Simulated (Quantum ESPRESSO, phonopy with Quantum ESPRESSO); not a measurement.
# Grüneisen parameters and expansion of CaF2 (Fm-3m), part 6 of 8

Aim: how the vibrations of CaF2 shift with volume, and the expansion that follows.

Experimental results on record:
- heat capacity C_P per formula unit 68.7 J/mol/K near room temperature (given in “High-Throughput Prediction of Finite-Temperature Properties using the Quasi-Harmonic Approximation”, 2016, arXiv:1603.06924)

Quantum ESPRESSO 7.5; DFT LDA, scalar-relativistic, plane waves, GBRV ultrasoft pseudopotentials.

So far. Step 5 (Zone-centre response): The Born charges sum to zero within 0.0011 e; the rest is removed before use. Acoustic frequencies in this log differ from zero by the error of the sum rule, which ph.x does not impose. Step 6 (A displaced supercell): At this level the gap is 7.35 eV on the k-mesh of the self-consistent run, which can miss the band edges.

## 8. Phonons, V/V0 1

This step: DFT LDA, scalar-relativistic, plane waves, GBRV ultrasoft pseudopotentials (phonopy with Quantum ESPRESSO 4.10.0 / 7.5).

The job ended after 3.7 min (8 threads of Intel Xeon at 2.70GHz, shared host; 25 min of CPU time).

This step gave:

```yaml
point_group: m-3m
highest_frequency: 487.4 cm⁻¹
debye_temperature_from_the_second_moment: 525 K
lowest_frequency_on_the_path: 0 cm⁻¹
zero_point_energy: 0.1507 eV/cell
```

Phonopy, LO-TO term from ph.x's tensors. The phonon branches at the labelled points (cm⁻¹):

```
    point  branch 1  branch 2  branch 3  branch 4  branch 5  branch 6  branch 7  branch 8  branch 9
        Γ         0         0         0       279       279       339       339       339       487
        X       160       198       198       202       202       335       351       351       405
        U       174       189       224       231       251       303       341       346       389
jump to K       174       189       224       231       251       303       341       346       389
        Γ         0         0         0       279       279       339       339       339       487
        L       146       146       276       294       294       302       302       350       354
        W       180       191       214       259       259       300       300       374       376
        X       160       198       198       202       202       335       351       351       405
```

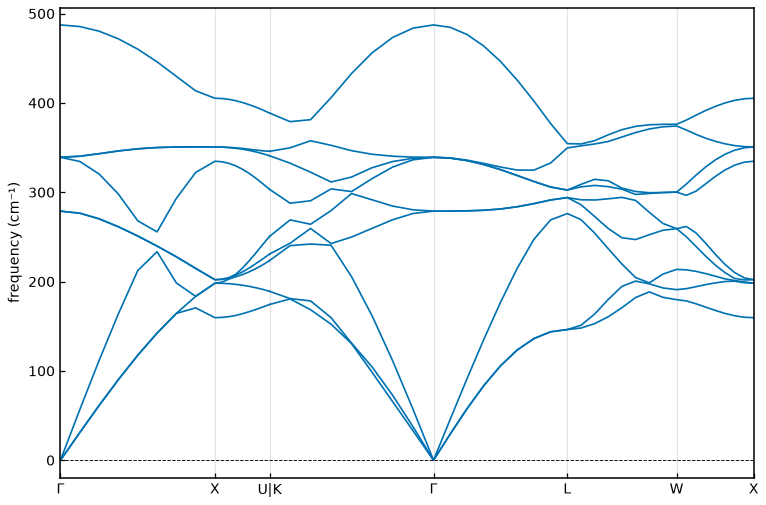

Phonon branches along the path.

Harmonic. Thermo, by row:

```
T (K)  F_vib (meV/atom)  S (J/mol-atom/K)  C_V (J/mol-atom/K)
    0             50.22                 0                   0
   50             50.15             0.588                1.91
  100             49.08                 4                8.98
  150             45.77              8.82               14.75
  200             39.95             13.58               18.21
  250             31.78             17.89               20.27
  300              21.5              21.7               21.54
  350              9.36             25.09               22.36
  400             -4.44             28.11               22.93
  450            -19.73             30.84               23.33
  500            -36.36             33.31               23.62
  550            -54.22             35.58               23.84
  600             -73.2             37.66               24.01
  650            -93.22             39.59               24.15
  700            -114.2             41.38               24.25
  750            -136.1             43.06               24.34
  800            -158.8             44.63               24.41
  850            -182.3             46.11               24.47
  900            -206.6             47.51               24.52
  950            -231.6             48.84               24.56
 1000            -257.2              50.1                24.6
```

The modes has structure finer than the step of the table below, so its rows give means over 25 cm⁻¹, whole bins alone (the curve runs from -10 to 511 cm⁻¹). Peaks (cm⁻¹: height): Ca 163.6: 0.0155, 252.0: 0.0159, 294.6: 0.0209; F 183.2: 0.0238, 347.0: 0.0503.

Phonopy on the run's constants, 19x19x19 mesh, Gaussian sigma 3.7 cm⁻¹. The modes by wavenumber; means over each step; values in 1/cm⁻¹/cell:

| wavenumber (cm⁻¹) | Ca | F |
| --- | --- | --- |
| 25 | 1.2e-4 | 1.2e-4 |
| 50 | 5.6e-4 | 5.0e-4 |
| 75 | 0.00140 | 0.00119 |
| 100 | 0.00282 | 0.00220 |
| 125 | 0.00587 | 0.00400 |
| 150 | 0.0130 | 0.00755 |
| 175 | 0.0151 | 0.0176 |
| 200 | 0.00980 | 0.0163 |
| 225 | 0.00843 | 0.0176 |
| 250 | 0.0147 | 0.0241 |
| 275 | 0.0152 | 0.0238 |
| 300 | 0.0160 | 0.0241 |
| 325 | 0.00465 | 0.0267 |
| 350 | 0.00253 | 0.0400 |
| 375 | 0.00166 | 0.0150 |
| 400 | 0.00251 | 0.0103 |
| 425 | 0.00258 | 0.00488 |
| 450 | 0.00203 | 0.00276 |
| 475 | 0.00107 | 0.00123 |

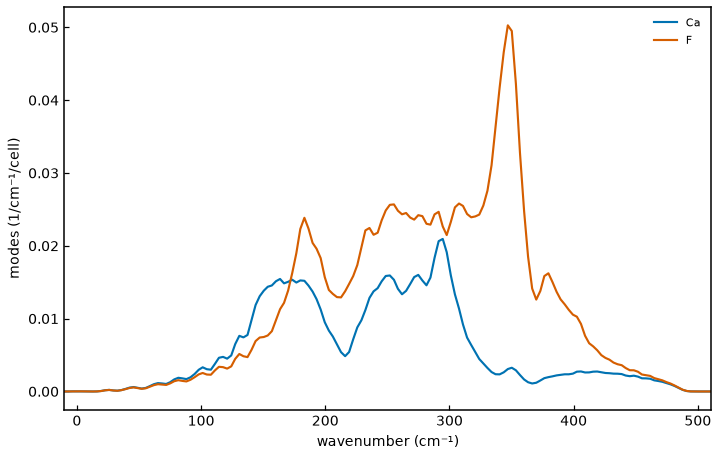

Modes against wavenumber.

No LO-TO term. Modes at Γ, with each element's share of the kinetic energy:

```csv
mode,frequency (cm⁻¹),symmetry,Ca %,F %
1,0.0,T1u,51,49
2,0.0,T1u,51,49
3,0.0,T1u,51,49
4,278.9,T1u,49,51
5,278.9,T1u,49,51
6,278.9,T1u,49,51
7,339.2,T2g,0,100
8,339.2,T2g,0,100
9,339.2,T2g,0,100
```

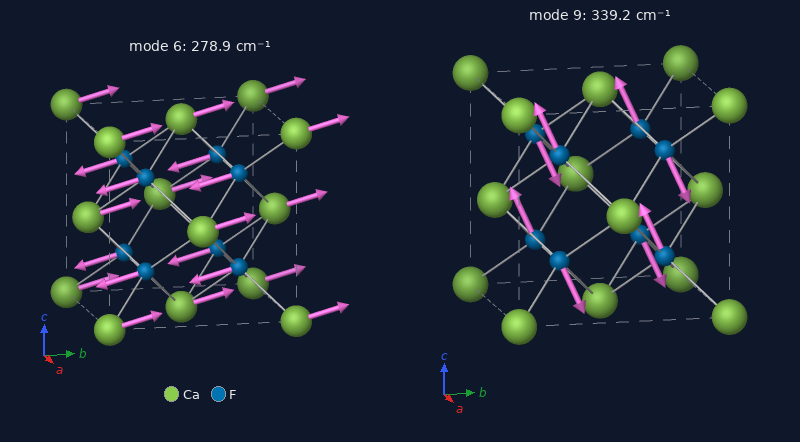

Displacement patterns of modes 6 and 9 at Γ; arrows are exaggerated. Some periodic images of atoms are drawn too.

No mode is imaginary beyond numerical noise along the path.

The time given is that of the 2 pw.x runs on displaced cells behind this step.

## 9. Ground state at this cell, V/V0 1.015

A tight ground state at this cell gives the energy of this member; its pressure is the stress at this cutoff, which can carry an offset from the finite basis.

This step: DFT LDA, scalar-relativistic, plane waves, GBRV ultrasoft pseudopotentials (Quantum ESPRESSO 7.5).

System of this step: CaF2. It takes space group Fm-3m (No. 225, cubic). The conventional cell has a = 5.353 Å, b = 5.353 Å, c = 5.353 Å, α = 90.00°, β = 90.00°, γ = 90.00°. Nearest to Ca lie 8 F at 2.32 Å. Nearest to F lie 4 Ca at 2.32 Å. Farther neighbours and most contacts between anions are not listed.

scf.in

```
&control
   calculation = 'scf'
   prefix = 'x'
   outdir = './tmp'
   pseudo_dir = './pseudo'
   tprnfor = .true.
   tstress = .true.
/
&system
   ibrav = 0
   nat = 3
   ntyp = 2
   ecutwfc = 45.0
   ecutrho = 270.0
   occupations = 'fixed'
   nbnd = 14
/
&electrons
   conv_thr = 1.0d-12
   mixing_beta = 0.7
   electron_maxstep = 100
/
ATOMIC_SPECIES
 Ca     40.0780  Ca.upf
 F      18.9984  F.upf
CELL_PARAMETERS angstrom
     0.000000000    2.676279475    2.676279475
     2.676279475    0.000000000    2.676279475
     2.676279475    2.676279475    0.000000000
ATOMIC_POSITIONS crystal
 Ca     0.000000000   0.000000000   0.000000000
 F      0.250000000   0.250000000   0.250000000
 F      0.750000000   0.750000000   0.750000000
K_POINTS automatic
 8 8 8 0 0 0
```

The run is started by

```bash
> OMP_NUM_THREADS=1 mpirun -n 8 pw.x -nk 8 -in scf.in > scf.out
```

What it wrote:

```text
[banner, memory and clock lines left out]
Program PWSCF v.7.5

     Message from routine setup:
     using ibrav=0 with symmetry is DISCOURAGED, use correct ibrav instead

     G-vector sticks info

     bravais-lattice index     =            0
     lattice parameter (alat)  =       7.1523  a.u.
     unit-cell volume          =     258.7146 (a.u.)^3
     number of atoms/cell      =            3
     number of atomic types    =            2
     number of electrons       =        24.00
[...]
atom    3 type  2   force =     0.00000000   -0.00000000    0.00000000

     Total force =     0.000000     Total SCF correction =     0.000000

     Computing stress (Cartesian axis) and pressure

          total   stress  (Ry/bohr**3)                   (kbar)     P=      -14.71
[...]
-0.00000000  -0.00010001  -0.00000000           -0.00      -14.71       -0.00
  -0.00000000  -0.00000000  -0.00010001           -0.00       -0.00      -14.71

     XML data file, charge density, pseudopotentials, collected wavefunctions
[key lines of the parts left out:]
!    total energy              =    -172.59418508 Ry
convergence has been achieved in  11 iterations
```

Wall time 5.3 s (8 MPI ranks).

At this level the gap is 7.26 eV on the k-mesh of the self-consistent run, which can miss the band edges.

## 10. Zone-centre response

In a polar crystal the Born charges and ε∞ give the long-range dipole term that a finite supercell misses. They are those of this k-mesh and were not tested on a denser one; where the gap is small they converge slowly, and the LO modes with them.

ph.in

```
phonons
&inputph
   prefix = 'x'
   outdir = './tmp'
   fildyn = 'x.dyn'
   tr2_ph = 1.0d-18
   epsil = .true.
/
0.000000000 0.000000000 0.000000000
```

scf.in is that of step 9.

The run is started by

```bash
> OMP_NUM_THREADS=1 mpirun -n 8 ph.x -nk 8 -in ph.in > ph.out
```

What it wrote:

```text
[banner, memory and clock lines left out]
Program PHONON v.7.5

     ./tmp/x.save/

     IMPORTANT: XC functional enforced from input :
     Exchange-correlation= PZ
                           (   1   1   0   0   0   0   0)
     Any further DFT definition will be discarded
     Please, verify this is what you really want

     G-vector sticks info

     Check: negative core charge=   -0.000002
     Reading collected, re-writing distributed wavefunctions in ./tmp/

     Number and degeneracy of irreps per q-point
       N         xq(1)         xq(2)         xq(3)   N irreps
[...]
freq (    1) =      -0.418903 [THz] =     -13.973092 [cm-1]
     freq (    2) =      -0.418903 [THz] =     -13.973092 [cm-1]
     freq (    3) =      -0.418903 [THz] =     -13.973092 [cm-1]
[...]
freq (    8) =       9.906526 [THz] =     330.446144 [cm-1]
     freq (    9) =       9.906526 [THz] =     330.446144 [cm-1]
 **************************************************************************

     Mode symmetry, O_h (m-3m)  point group:

     freq (   1-   3) =        -14.0  [cm-1]   --> T_1u G_15  G_4- I
     freq (   4-   6) =        267.7  [cm-1]   --> T_1u G_15  G_4- I
     freq (   7-   9) =        330.4  [cm-1]   --> T_2g G_25' G_5+ R
```

Elapsed: 69 s, on 8 MPI ranks.

ε∞:

```
2.35 0.00 0.00
0.00 2.35 0.00
0.00 0.00 2.35
```

The Born charges sum to zero within 0.0011 e; the rest is removed before use. Acoustic frequencies in this log differ from zero by the error of the sum rule, which ph.x does not impose.

## 11. A displaced supercell

One atom (for the harmonic constants) or a pair of atoms (for the cubic ones) is moved by a few hundredths of an ångström; the forces on all atoms give a column of force constants. The threshold is tight because the forces are small.

System of this step: CaF2. It takes space group Imm2 (No. 44, orthorhombic). Conventional cell: a = 7.570 Å, b = 10.705 Å, c = 7.570 Å, α = 90.00°, β = 90.00°, γ = 90.00°. Ca has 8 F at 2.30 to 2.33 Å nearest. Nearest to Ca lie 8 F at 2.32 Å. Nearest to F lie 4 Ca at 2.30 to 2.32 Å. Farther neighbours and most contacts between anions are not listed.

disp-00001.in

```
&control
   calculation = 'scf'
   prefix = 'x'
   outdir = './tmp'
   pseudo_dir = './pseudo'
   tprnfor = .true.
   disk_io = 'none'
/
&system
   ibrav = 0
   nat = 24
   ntyp = 2
   ecutwfc = 45.0
   ecutrho = 270.0
   occupations = 'fixed'
   nbnd = 98
/
&electrons
   conv_thr = 1.0d-11
   mixing_beta = 0.7
   electron_maxstep = 100
/
ATOMIC_SPECIES
 Ca     40.0780  Ca.upf
 F      18.9984  F.upf
CELL_PARAMETERS angstrom
     0.000000000    5.352558951    5.352558951
     5.352558951    0.000000000    5.352558951
     5.352558951    5.352558951    0.000000000
ATOMIC_POSITIONS crystal
 Ca     0.002642126   0.000000000   0.000000000
 Ca     0.500000000   0.000000000   0.000000000
 Ca     0.000000000   0.500000000   0.000000000
 Ca     0.500000000   0.500000000   0.000000000
 Ca     0.000000000   0.000000000   0.500000000
 Ca     0.500000000   0.000000000   0.500000000
 Ca     0.000000000   0.500000000   0.500000000
 Ca     0.500000000   0.500000000   0.500000000
 F      0.125000000   0.125000000   0.125000000
 F      0.625000000   0.125000000   0.125000000
 F      0.125000000   0.625000000   0.125000000
 F      0.625000000   0.625000000   0.125000000
 F      0.125000000   0.125000000   0.625000000
 F      0.625000000   0.125000000   0.625000000
 F      0.125000000   0.625000000   0.625000000
 F      0.625000000   0.625000000   0.625000000
 F      0.375000000   0.375000000   0.375000000
 F      0.875000000   0.375000000   0.375000000
 F      0.375000000   0.875000000   0.375000000
 F      0.875000000   0.875000000   0.375000000
 F      0.375000000   0.375000000   0.875000000
 F      0.875000000   0.375000000   0.875000000
 F      0.375000000   0.875000000   0.875000000
 F      0.875000000   0.875000000   0.875000000
K_POINTS automatic
 3 3 3 0 0 0
```

The run is started by

```bash
> OMP_NUM_THREADS=1 mpirun -n 4 pw.x -nk 4 -in disp-00001.in > disp-00001.out
```

What it wrote:

```text
[banner, memory and clock lines left out]
Program PWSCF v.7.5

     Message from routine setup:
     using ibrav=0 with symmetry is DISCOURAGED, use correct ibrav instead

     G-vector sticks info

     bravais-lattice index     =            0
     lattice parameter (alat)  =      14.3046  a.u.
     unit-cell volume          =    2069.7170 (a.u.)^3
     number of atoms/cell      =           24
     number of atomic types    =            2
     number of electrons       =       192.00
[...]
atom    1 type  1   force =     0.00000000   -0.00471215   -0.00471215
     atom    2 type  1   force =     0.00000000    0.00161314    0.00161314
     atom    3 type  1   force =     0.00087282   -0.00057284    0.00074016
[...]
atom   23 type  2   force =    -0.00025230    0.00059698    0.00059698
     atom   24 type  2   force =     0.00015885    0.00050079    0.00050079

     Total force =     0.007756     Total SCF correction =     0.000001
     Message from routine punch:
     Nothing written, as per user request (disk_io='none')
[key lines of the parts left out:]
!    total energy              =   -1380.75339260 Ry
convergence has been achieved in  14 iterations
```

The job ended after 2.3 min (4 MPI ranks).

## 12. Phonons, V/V0 1.015

This step: DFT LDA, scalar-relativistic, plane waves, GBRV ultrasoft pseudopotentials (phonopy with Quantum ESPRESSO 4.10.0 / 7.5).

Run time: 3.3 min. Hardware: 8 threads.

Phonopy, LO-TO term from ph.x's tensors. Phonon branches along the path, in cm⁻¹:

```csv
point,branch 1,branch 2,branch 3,branch 4,branch 5,branch 6,branch 7,branch 8,branch 9
Γ,0,0,0,268,268,331,331,331,479
X,151,194,194,195,195,329,341,341,398
U,166,186,216,224,245,296,331,338,381
jump to K,166,186,216,224,245,296,331,338,381
Γ,0,0,0,268,268,331,331,331,479
L,145,145,265,286,286,292,292,342,351
W,172,183,209,257,257,289,289,365,368
X,151,194,194,195,195,329,341,341,398
```

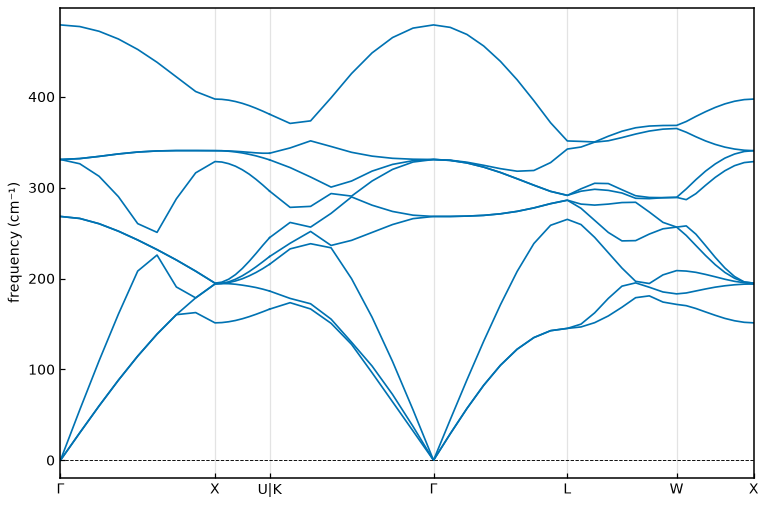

Phonon branches along the path.

No mode is imaginary beyond numerical noise along the path. The highest zone-centre mode (no LO–TO term) moved by -2.4 % for a volume change of +1.5 %.

The time given is that of the 2 pw.x runs on displaced cells behind this step.

## 13. Self-consistent run, V/V0 0.985

A tight ground state at this cell gives the energy of this member; its pressure is the stress at this cutoff, which can carry an offset from the finite basis.

This step: DFT LDA, scalar-relativistic, plane waves, GBRV ultrasoft pseudopotentials (Quantum ESPRESSO 7.5).

System of this step: CaF2. Symmetry: Fm-3m, No. 225, cubic system. Conventional cell: a = 5.299 Å, b = 5.299 Å, c = 5.299 Å, α = 90.00°, β = 90.00°, γ = 90.00°. Nearest to Ca lie 8 F at 2.29 Å. Nearest to F lie 4 Ca at 2.29 Å. Farther neighbours and most contacts between anions are not listed.

scf.in: that of step 10 with these lines changed.

```diff
@@ -26,5 +26,5 @@
 CELL_PARAMETERS angstrom
-     0.000000000    2.676279475    2.676279475
-     2.676279475    0.000000000    2.676279475
-     2.676279475    2.676279475    0.000000000
+     0.000000000    2.649648062    2.649648062
+     2.649648062    0.000000000    2.649648062
+     2.649648062    2.649648062    0.000000000
 ATOMIC_POSITIONS crystal
```

The run is started by

```bash
> OMP_NUM_THREADS=1 mpirun -n 8 pw.x -nk 8 -in scf.in > scf.out
```

What it wrote:

```text
[banner, memory and clock lines left out]
Program PWSCF v.7.5

     Message from routine setup:
     using ibrav=0 with symmetry is DISCOURAGED, use correct ibrav instead

     G-vector sticks info

     bravais-lattice index     =            0
     lattice parameter (alat)  =       7.0811  a.u.
     unit-cell volume          =     251.0679 (a.u.)^3
     number of atoms/cell      =            3
     number of atomic types    =            2
     number of electrons       =        24.00
[...]
atom    3 type  2   force =     0.00000000   -0.00000000   -0.00000000

     Total force =     0.000000     Total SCF correction =     0.000000

     Computing stress (Cartesian axis) and pressure

          total   stress  (Ry/bohr**3)                   (kbar)     P=       15.80
[...]
0.00000000   0.00010743   0.00000000            0.00       15.80        0.00
  -0.00000000   0.00000000   0.00010743           -0.00        0.00       15.80

     XML data file, charge density, pseudopotentials, collected wavefunctions
[key lines of the parts left out:]
!    total energy              =    -172.59415699 Ry
convergence has been achieved in  12 iterations
```

It took 4.8 s on 8 MPI ranks.

The run ends at a pressure of 1.58 GPa.

## 14. Born charges and dielectric tensor

In a polar crystal the Born charges and ε∞ give the long-range dipole term that a finite supercell misses. They are those of this k-mesh and were not tested on a denser one; where the gap is small they converge slowly, and the LO modes with them.

ph.in is that of step 10.

scf.in is that of step 13.

The run is started by

```bash
> OMP_NUM_THREADS=1 mpirun -n 8 ph.x -nk 8 -in ph.in > ph.out
```

What it wrote:

```text
[banner, memory and clock lines left out]
Program PHONON v.7.5

     ./tmp/x.save/

     IMPORTANT: XC functional enforced from input :
     Exchange-correlation= PZ
                           (   1   1   0   0   0   0   0)
     Any further DFT definition will be discarded
     Please, verify this is what you really want

     G-vector sticks info

     Check: negative core charge=   -0.000002
     Reading collected, re-writing distributed wavefunctions in ./tmp/

     Number and degeneracy of irreps per q-point
       N         xq(1)         xq(2)         xq(3)   N irreps
[...]
freq (    1) =      -0.321771 [THz] =     -10.733114 [cm-1]
     freq (    2) =      -0.321771 [THz] =     -10.733114 [cm-1]
     freq (    3) =      -0.321771 [THz] =     -10.733114 [cm-1]
[...]
freq (    8) =      10.413074 [THz] =     347.342759 [cm-1]
     freq (    9) =      10.413074 [THz] =     347.342759 [cm-1]
 **************************************************************************

     Mode symmetry, O_h (m-3m)  point group:

     freq (   1-   3) =        -10.7  [cm-1]   --> T_1u G_15  G_4- I
     freq (   4-   6) =        289.4  [cm-1]   --> T_1u G_15  G_4- I
     freq (   7-   9) =        347.3  [cm-1]   --> T_2g G_25' G_5+ R
```

Wall time 46 s (8 MPI ranks).

The Born charges sum to zero within 0.0011 e; the rest is removed before use. Acoustic frequencies in this log differ from zero by the error of the sum rule, which ph.x does not impose.

## 15. A displaced supercell

One atom (for the harmonic constants) or a pair of atoms (for the cubic ones) is moved by a few hundredths of an ångström; the forces on all atoms give a column of force constants. The threshold is tight because the forces are small.

System of this step: CaF2. Symmetry: Imm2, No. 44, orthorhombic system. Conventional cell: a = 7.494 Å, b = 10.599 Å, c = 7.494 Å, α = 90.00°, β = 90.00°, γ = 90.00°. Nearest to Ca lie 8 F at 2.28 to 2.31 Å. Nearest to Ca lie 8 F at 2.29 Å. Ca has 8 F at 2.29 Å nearest. Nearest to F lie 4 Ca at 2.28 to 2.29 Å. Farther neighbours and most contacts between anions are not listed.

disp-00001.in: that of step 11 with these lines changed.

```diff
@@ -26,7 +26,7 @@
 CELL_PARAMETERS angstrom
-     0.000000000    5.352558951    5.352558951
-     5.352558951    0.000000000    5.352558951
-     5.352558951    5.352558951    0.000000000
+     0.000000000    5.299296124    5.299296124
+     5.299296124    0.000000000    5.299296124
+     5.299296124    5.299296124    0.000000000
 ATOMIC_POSITIONS crystal
- Ca     0.002642126   0.000000000   0.000000000
+ Ca     0.002668682   0.000000000   0.000000000
  Ca     0.500000000   0.000000000   0.000000000
```

The run is started by

```bash
> OMP_NUM_THREADS=1 mpirun -n 4 pw.x -nk 4 -in disp-00001.in > disp-00001.out
```

What it wrote:

```text
[banner, memory and clock lines left out]
Program PWSCF v.7.5

     Message from routine setup:
     using ibrav=0 with symmetry is DISCOURAGED, use correct ibrav instead

     G-vector sticks info

     bravais-lattice index     =            0
     lattice parameter (alat)  =      14.1622  a.u.
     unit-cell volume          =    2008.5431 (a.u.)^3
     number of atoms/cell      =           24
     number of atomic types    =            2
     number of electrons       =       192.00
[...]
atom    1 type  1   force =    -0.00000000   -0.00525725   -0.00525725
     atom    2 type  1   force =     0.00000000    0.00166797    0.00166797
     atom    3 type  1   force =     0.00090336   -0.00058733    0.00076442
[...]
atom   23 type  2   force =    -0.00040208    0.00073405    0.00073405
     atom   24 type  2   force =     0.00029795    0.00062956    0.00062956

     Total force =     0.008568     Total SCF correction =     0.000001
     Message from routine punch:
     Nothing written, as per user request (disk_io='none')
[key lines of the parts left out:]
!    total energy              =   -1380.75310881 Ry
convergence has been achieved in  14 iterations
```

The job ended after 2 min (4 MPI ranks; 8 min of CPU time).

[end of part 6 of 8]

[Logs are printed without paths, hosts, clocks, repeated set-up lines and the standing remarks that a program may print on its own settings, such as how far it seeks lower states.]

[Hosts, paths, dates, database ids (printed as entryN), source tags and the programs' standing remarks are cut or masked in the printed files.]

[A step with changed settings may run another functional than the one named; its input shows which.]

[Of the runs on displaced cells, only some may be shown.]
